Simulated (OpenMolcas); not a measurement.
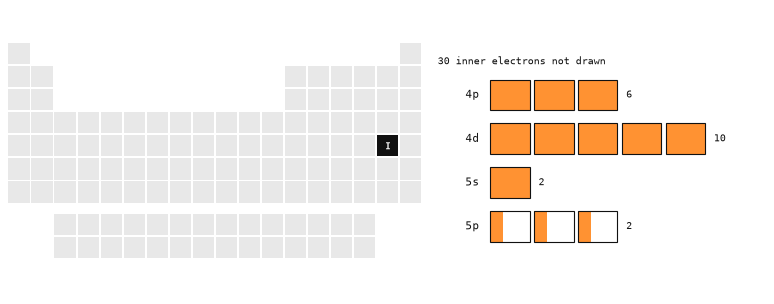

Left, the place of iodine in the periodic table; right, the outer shells of the leading configuration of the lowest level: a box for each of the 2l + 1 orbitals, shaded by the share of the shell that is filled, with the electron count at the right.

Multiconfigurational calculation for I³⁺ (part 1 of 2)

I³⁺. Computed at this level: state-averaged RASSCF, active space 4 electrons in the shells 5s 5p 5d; RAS3 5d with at most 2 electrons, basis ANO-RCC, DKH2 scalar Hamiltonian, spin-orbit coupling by RASSI with atomic mean-field integrals (OpenMolcas).

**The input**
```
&GATEWAY
Coord
1

I 0.0 0.0 0.0
Basis=ANO-RCC
Group=XYZ
NoMove
AngMom=0.0 0.0 0.0
AMFI
&SEWARD
&RASSCF
FileOrb=start.orb
Symmetry=1
Spin=3
nActEl=4 0 0
Inactive=14 9
Ras2=1 3
CIRoot=6 6 1
SDav=6
CIMx=300
Iter=120 100
PrWF=0.3
OrbListing=Nothing
MaxOrb=0
Atom
>>> COPY $Project.JobIph JOBPRE
&RASSCF
FileOrb=start.orb
Symmetry=1
Spin=3
nActEl=4 0 2
Inactive=14 9
Ras2=1 3
Ras3=5 0
CIRoot=6 6 1
SDav=211
CIMx=300
Iter=120 100
PrWF=0.3
OrbListing=Nothing
MaxOrb=0
Thrs=2.0e-7 1.0e-1 5.0e-4
Atom
>>> COPY $Project.JobIph JOB001
&RASSCF
FileOrb=start.orb
Symmetry=1
Spin=1
nActEl=4 0 2
Inactive=14 9
Ras2=1 3
Ras3=5 0
CIRoot=12 12 1
SDav=192
CIMx=300
Iter=120 100
PrWF=0.3
OrbListing=Nothing
MaxOrb=0
Thrs=2.0e-7 1.0e-1 5.0e-4
Atom
>>> COPY $Project.JobIph JOB002
&RASSCF
FileOrb=start.orb
Symmetry=2
Spin=5
nActEl=4 0 2
Inactive=14 9
Ras2=1 3
Ras3=5 0
CIRoot=1 1 1
SDav=36
CIMx=300
Iter=120 100
PrWF=0.3
OrbListing=Nothing
MaxOrb=0
Thrs=2.0e-7 1.0e-1 5.0e-4
Atom
>>> COPY $Project.JobIph JOB003
&RASSCF
FileOrb=start.orb
Symmetry=2
Spin=3
nActEl=4 0 2
Inactive=14 9
Ras2=1 3
Ras3=5 0
CIRoot=8 8 1
SDav=174
CIMx=300
Iter=120 100
PrWF=0.3
OrbListing=Nothing
MaxOrb=0
Thrs=2.0e-7 1.0e-1 5.0e-4
Atom
>>> COPY $Project.JobIph JOB004
&RASSCF
FileOrb=start.orb
Symmetry=2
Spin=1
nActEl=4 0 2
Inactive=14 9
Ras2=1 3
Ras3=5 0
CIRoot=8 8 1
SDav=138
CIMx=300
Iter=120 100
PrWF=0.3
OrbListing=Nothing
MaxOrb=0
Thrs=2.0e-7 1.0e-1 5.0e-4
Atom
>>> COPY $Project.JobIph JOB005
&RASSI
NrOfJobIphs=5 6 12 1 8 8
1 2 3 4 5 6
1 2 3 4 5 6 7 8 9 10 11 12
1
1 2 3 4 5 6 7 8
1 2 3 4 5 6 7 8
IphNames
JOB001
JOB002
JOB003
JOB004
JOB005
EJob
SpinOrbit
DIPRint=1.0
SOCoupling=1000.0
Subsets=2
MEES
Property=10
'ANGMOM' 1 'ANGMOM' 2 'ANGMOM' 3 'MLTPL  1' 1 'MLTPL  1' 2 'MLTPL  1' 3
'AMFI' 1 'AMFI' 2 'AMFI' 3 'MLTPL  2' 6
SOProperty=3
'ANGMOM' 1 'ANGMOM' 2 'ANGMOM' 3
```

The file start.orb holds starting orbitals from an earlier step. A driver script formed the levels outside the program, from RASSI's spin-orbit matrix and the active-space energies, averaged over the components of each term or state.

Launched with:
```bash
OMP_NUM_THREADS=1 MOLCAS_MEM=2252 MOLCAS_PROJECT=a pymolcas a.inp > a.log  # once for each step of the input, in one work folder
```

**Output (extracts)**
```
--- SEWARD ---
Basis set label: I.ANO-RCC.........

      Electronic valence basis set:
      ------------------
      Associated Effective Charge  53.000000 au
      Associated Actual Charge     53.000000 au
      Nuclear Model: Point charge

      Shell  nPrim  nBasis  Cartesian Spherical Contaminant
         s      22      10        X
         p      19       9        X
         d      13       8                 X
         f       5       5                 X
         g       3       3                 X
                  Relativistic Douglas-Kroll-Hess integrals:
                    - DKH order of Hamiltonian: 2
                    - DKH order of Properties : 0
                  Atomic mean-field integrals
--- RASSCF ---
Wave function specifications:
      -----------------------------

      Number of closed shell electrons          46
      Number of electrons in active shells       4
      Max number of holes in RAS1 space          0
      Max nr of electrons in RAS3 space          2
      Number of inactive orbitals               23
      Number of active orbitals                  9
      Number of secondary orbitals             107
      Spin quantum number                      1.0
      State symmetry                             1
Orbital specifications:
      -----------------------

      Symmetry species                           1   2
                                                ag  au
      Frozen orbitals                            0   0
      Inactive orbitals                         14   9
      Active orbitals                            6   3
      RAS1 orbitals                              0   0
      RAS2 orbitals                              1   3
      RAS3 orbitals                              5   0
      Secondary orbitals                        57  50
      Deleted orbitals                           0   0
      Number of basis functions                 77  62
      Number of CSFs                           211
      Number of root(s) required                 6
      Iter CI   SX   CI       RASSCF       Energy    max ROT     max BLB   max BLB  Level Ln srch  Step   QN
          iter iter root      energy       change     param      element    value   shift minimum  type update
 Nr of preliminary CI iterations:   1
      Total energies have been shifted. Add                -7000.00 au
        1   1    3    0  -108.37242584    0.00E+00  -4.77E-07   15  23 1 -9.22E-07   0.00   0.00    SX    NO
        2   1    2    0  -108.37242584   -1.73E-11   1.62E-07   15  21 1  3.09E-07   0.00   0.00    SX    NO
        3   1    2    0  -108.37242584    3.64E-12   2.82E-08   15  24 1 -2.65E-07   0.00   0.00    SX    NO
        4   1    2    0  -108.37242584    7.28E-12  -1.78E-08   15  24 1 -2.26E-07   0.00   0.00    SX    NO
      Convergence after  4 iterations
        5   1    2    0  -108.37242584   -1.00E-11  -1.78E-08   15  25 1 -1.26E-07   0.00   0.00    SX    NO
      Natural orbitals and occupation numbers for root  1
      sym 1:   1.954184   0.005389   0.004565   0.005389   0.007665   0.007665
      sym 2:   0.993356   0.993356   0.028430
      Natural orbitals and occupation numbers for root  2
      sym 1:   1.954184   0.007665   0.004565   0.005389   0.005389   0.007665
      sym 2:   0.993356   0.028430   0.993356
      Natural orbitals and occupation numbers for root  3
      sym 1:   1.954184   0.005389   0.007665   0.007665   0.005389   0.004565
      sym 2:   0.028430   0.993356   0.993356
::    RASSCF root number  1 Total energy:  -7108.80564617
::    RASSCF root number  2 Total energy:  -7108.80564617
::    RASSCF root number  3 Total energy:  -7108.80564617
::    RASSCF root number  4 Total energy:  -7107.93920552
::    RASSCF root number  5 Total energy:  -7107.93920552
::    RASSCF root number  6 Total energy:  -7107.93920552
--- RASSCF ---
Wave function specifications:
      -----------------------------

      Number of closed shell electrons          46
      Number of electrons in active shells       4
      Max number of holes in RAS1 space          0
      Max nr of electrons in RAS3 space          2
      Number of inactive orbitals               23
      Number of active orbitals                  9
      Number of secondary orbitals             107
      Spin quantum number                      0.0
      State symmetry                             1
Orbital specifications:
      -----------------------

      Symmetry species                           1   2
                                                ag  au
      Frozen orbitals                            0   0
      Inactive orbitals                         14   9
      Active orbitals                            6   3
      RAS1 orbitals                              0   0
      RAS2 orbitals                              1   3
      RAS3 orbitals                              5   0
      Secondary orbitals                        57  50
      Deleted orbitals                           0   0
      Number of basis functions                 77  62
      Number of CSFs                           192
      Number of root(s) required                12
      Iter CI   SX   CI       RASSCF       Energy    max ROT     max BLB   max BLB  Level Ln srch  Step   QN
          iter iter root      energy       change     param      element    value   shift minimum  type update
 Nr of preliminary CI iterations:   1
      Total energies have been shifted. Add                -7000.00 au
        1   1   16    0  -108.31186626    0.00E+00  -2.40E-02   10  13 2 -8.41E-03*  0.00   0.00    SX    NO
        2   1   16    0  -108.31274909   -8.83E-04*  9.20E-03   14  29 1 -1.36E-03*  0.00   0.00    SX    NO
        3   1   15    0  -108.31282958   -8.05E-05*  3.85E-03   14  29 1  6.54E-04*  0.00   0.00    SX    NO
        4   1   14    0  -108.31284443   -1.49E-05*  1.70E-03   14  29 1 -3.26E-04   0.00   0.00    SX    NO
        5   1   13    0  -108.31284728   -2.85E-06*  1.00E-03   14  29 1  1.76E-04   0.00   1.59    LS   YES
        6   1   13    0  -108.31284775   -4.68E-07* -3.99E-04   14  29 1  4.73E-04   0.00   1.02    QN   YES
        7   1   12    0  -108.31284793   -1.81E-07   1.02E-04   14  29 1 -1.77E-04   0.00   0.73    QN   YES
      Convergence after  7 iterations
        8   1   12    0  -108.31284796   -2.97E-08   1.02E-04    9  16 2  4.56E-06   0.00   0.73    QN   YES
      Natural orbitals and occupation numbers for root  1
      sym 1:   1.954945   0.013055   0.002761   0.002761   0.012992   0.002856
      sym 2:   1.313224   0.351647   0.345758
      Natural orbitals and occupation numbers for root  2
      sym 1:   1.954945   0.006183   0.006181   0.002726   0.002891   0.016445
      sym 2:   0.991614   0.991828   0.027186
      Natural orbitals and occupation numbers for root  3
      sym 1:   1.954945   0.002891   0.006169   0.002726   0.006196   0.016445
      sym 2:   0.992987   0.027188   0.990454
::    RASSCF root number  1 Total energy:  -7108.75382735
::    RASSCF root number  2 Total energy:  -7108.75382735
::    RASSCF root number  3 Total energy:  -7108.75382735
::    RASSCF root number  4 Total energy:  -7108.75382735
::    RASSCF root number  5 Total energy:  -7108.75382735
::    RASSCF root number  6 Total energy:  -7108.68463146
::    RASSCF root number  7 Total energy:  -7107.90392366
::    RASSCF root number  8 Total energy:  -7107.90392366
::    RASSCF root number  9 Total energy:  -7107.90392366
::    RASSCF root number 10 Total energy:  -7107.90392366
::    RASSCF root number 11 Total energy:  -7107.90392366
::    RASSCF root number 12 Total energy:  -7107.78078904
--- RASSCF ---
Wave function specifications:
      -----------------------------

      Number of closed shell electrons          46
      Number of electrons in active shells       4
      Max number of holes in RAS1 space          0
      Max nr of electrons in RAS3 space          2
      Number of inactive orbitals               23
      Number of active orbitals                  9
      Number of secondary orbitals             107
      Spin quantum number                      2.0
      State symmetry                             2
Orbital specifications:
      -----------------------

      Symmetry species                           1   2
                                                ag  au
      Frozen orbitals                            0   0
      Inactive orbitals                         14   9
      Active orbitals                            6   3
      RAS1 orbitals                              0   0
      RAS2 orbitals                              1   3
      RAS3 orbitals                              5   0
      Secondary orbitals                        57  50
      Deleted orbitals                           0   0
      Number of basis functions                 77  62
      Number of CSFs                            36
      Number of root(s) required                 1
      Iter CI   SX   CI       RASSCF       Energy    max ROT     max BLB   max BLB  Level Ln srch  Step   QN
          iter iter root      energy       change     param      element    value   shift minimum  type update
 Nr of preliminary CI iterations:   1
      Total energies have been shifted. Add                -7000.00 au
        1   1    2    1  -108.53275328    0.00E+00   2.96E-07   10  25 2 -3.27E-07   0.00   0.00    SX    NO
        2   1    2    1  -108.53275328   -4.00E-11   2.02E-07   11  44 1  1.36E-07   0.00   0.00    SX    NO
        3   1    2    1  -108.53275328    1.82E-12  -1.66E-07   11  49 1 -7.04E-08   0.00   0.00    SX    NO
        4   1    2    1  -108.53275328    1.91E-11  -1.15E-07   11  39 1 -6.30E-08   0.00   0.00    SX    NO
      Convergence after  4 iterations
        5   1    2    1  -108.53275328   -7.28E-12  -1.15E-07   11  44 1 -4.41E-08   0.00   0.00    SX    NO
      Natural orbitals and occupation numbers for root  1
      sym 1:   1.000000   0.003665   0.003665   0.003665   0.003665   0.003665
      sym 2:   0.993891   0.993891   0.993891
::    RASSCF root number  1 Total energy:  -7108.53275328
--- RASSCF ---
Wave function specifications:
      -----------------------------

      Number of closed shell electrons          46
      Number of electrons in active shells       4
      Max number of holes in RAS1 space          0
      Max nr of electrons in RAS3 space          2
      Number of inactive orbitals               23
      Number of active orbitals                  9
      Number of secondary orbitals             107
      Spin quantum number                      1.0
      State symmetry                             2
Orbital specifications:
      -----------------------

      Symmetry species                           1   2
                                                ag  au
      Frozen orbitals                            0   0
      Inactive orbitals                         14   9
      Active orbitals                            6   3
      RAS1 orbitals                              0   0
      RAS2 orbitals                              1   3
      RAS3 orbitals                              5   0
      Secondary orbitals                        57  50
      Deleted orbitals                           0   0
      Number of basis functions                 77  62
      Number of CSFs                           174
      Number of root(s) required                 8
      Iter CI   SX   CI       RASSCF       Energy    max ROT     max BLB   max BLB  Level Ln srch  Step   QN
          iter iter root      energy       change     param      element    value   shift minimum  type update
 Nr of preliminary CI iterations:   1
      Total energies have been shifted. Add                -7000.00 au
        1   1   20    0  -108.37623995    0.00E+00  -1.33E-01*   9  10 2 -1.43E-02*  0.00   0.00    SX    NO
        2   1   20    0  -108.38187448   -5.63E-03*  2.88E-02   12  19 1  4.78E-03*  0.00   0.00    SX    NO
        3   1   17    0  -108.38219077   -3.16E-04*  6.31E-03    9  16 2 -2.18E-03*  0.00   0.00    SX    NO
        4   1   15    0  -108.38220841   -1.76E-05*  1.14E-03   12  29 1 -1.13E-03*  0.00   0.00    SX    NO
        5   1   14    0  -108.38220975   -1.35E-06*  2.78E-04   12  29 1  5.87E-04*  0.00   0.74    QN   YES
        6   1   11    0  -108.38221006   -3.06E-07* -6.14E-05    9  16 2 -2.38E-05   0.00   1.05    QN   YES
        7   1    5    0  -108.38221006   -1.44E-09   2.95E-06   12  19 1  1.07E-06   0.00   1.03    QN   YES
      Convergence after  7 iterations
        8   1    5    0  -108.38221006   -9.09E-12   2.95E-06    9  25 2 -4.24E-07   0.00   1.03    QN   YES
      Natural orbitals and occupation numbers for root  1
      sym 1:   1.123232   0.017247   0.091716   0.009332   0.038625   0.004712
      sym 2:   0.950072   0.893851   0.871212
      Natural orbitals and occupation numbers for root  2
      sym 1:   1.123232   0.004675   0.029959   0.024280   0.009369   0.093350
      sym 2:   0.884673   0.951802   0.878660
      Natural orbitals and occupation numbers for root  3
      sym 1:   1.123232   0.044068   0.009293   0.089846   0.013675   0.004751
      sym 2:   0.948092   0.899614   0.867430
::    RASSCF root number  1 Total energy:  -7108.40623632
::    RASSCF root number  2 Total energy:  -7108.40623632
::    RASSCF root number  3 Total energy:  -7108.40623632
::    RASSCF root number  4 Total energy:  -7108.40623632
::    RASSCF root number  5 Total energy:  -7108.40623632
::    RASSCF root number  6 Total energy:  -7108.34216630
::    RASSCF root number  7 Total energy:  -7108.34216630
::    RASSCF root number  8 Total energy:  -7108.34216630
--- RASSCF ---
Wave function specifications:
      -----------------------------

      Number of closed shell electrons          46
      Number of electrons in active shells       4
      Max number of holes in RAS1 space          0
      Max nr of electrons in RAS3 space          2
      Number of inactive orbitals               23
      Number of active orbitals                  9
      Number of secondary orbitals             107
      Spin quantum number                      0.0
      State symmetry                             2
Orbital specifications:
      -----------------------

      Symmetry species                           1   2
                                                ag  au
      Frozen orbitals                            0   0
      Inactive orbitals                         14   9
      Active orbitals                            6   3
      RAS1 orbitals                              0   0
      RAS2 orbitals                              1   3
      RAS3 orbitals                              5   0
      Secondary orbitals                        57  50
      Deleted orbitals                           0   0
      Number of basis functions                 77  62
      Number of CSFs                           138
      Number of root(s) required                 8
      Iter CI   SX   CI       RASSCF       Energy    max ROT     max BLB   max BLB  Level Ln srch  Step   QN
          iter iter root      energy       change     param      element    value   shift minimum  type update
 Nr of preliminary CI iterations:   1
      Total energies have been shifted. Add                -7000.00 au
        1   1   21    0  -108.24685685    0.00E+00  -8.44E-02   15  22 1 -1.99E-02*  0.00   0.00    SX    NO
        2   1   20    0  -108.25138963   -4.53E-03* -2.03E-02   15  21 1  6.37E-03*  0.00   0.00    SX    NO
        3   1   18    0  -108.25158261   -1.93E-04* -9.04E-03   11  29 1  3.05E-03*  0.00   0.00    SX    NO
        4   1   18    0  -108.25160844   -2.58E-05* -4.12E-03   11  29 1 -1.62E-03*  0.00   0.00    SX    NO
        5   1   15    0  -108.25161366   -5.22E-06* -1.24E-03   11  29 1  9.07E-04*  0.00   0.68    QN   YES
        6   1   12    0  -108.25161524   -1.57E-06*  5.32E-05   11  29 1 -2.66E-05   0.00   1.01    QN   YES
        7   1   11    0  -108.25161524   -1.51E-09  -1.41E-05   11  29 1  1.79E-05   0.00   0.72    QN   YES
      Convergence after  7 iterations
        8   1   11    0  -108.25161524   -3.55E-10  -1.41E-05    9  16 2 -2.48E-06   0.00   0.72    QN   YES
      Natural orbitals and occupation numbers for root  1
      sym 1:   1.553657   0.104658   0.004067   0.396536   0.103039   0.005543
      sym 2:   0.793557   0.520230   0.518714
      Natural orbitals and occupation numbers for root  2
      sym 1:   1.553657   0.101684   0.396522   0.004066   0.106026   0.005543
      sym 2:   0.793544   0.521511   0.517446
      Natural orbitals and occupation numbers for root  3
      sym 1:   1.553657   0.004064   0.098544   0.005545   0.109248   0.396440
      sym 2:   0.514505   0.524529   0.793468
::    RASSCF root number  1 Total energy:  -7108.30651516
::    RASSCF root number  2 Total energy:  -7108.30651516
::    RASSCF root number  3 Total energy:  -7108.30651516
::    RASSCF root number  4 Total energy:  -7108.30651516
::    RASSCF root number  5 Total energy:  -7108.30651516
::    RASSCF root number  6 Total energy:  -7108.16011538
::    RASSCF root number  7 Total energy:  -7108.16011538
::    RASSCF root number  8 Total energy:  -7108.16011538
```

(Continued in part 2.) Outcome of the run: converged.

Time and hardware: a run of the OpenMolcas calculation behind this took 86 s on one thread of Arm Neoverse V1. The host was shared with other jobs.
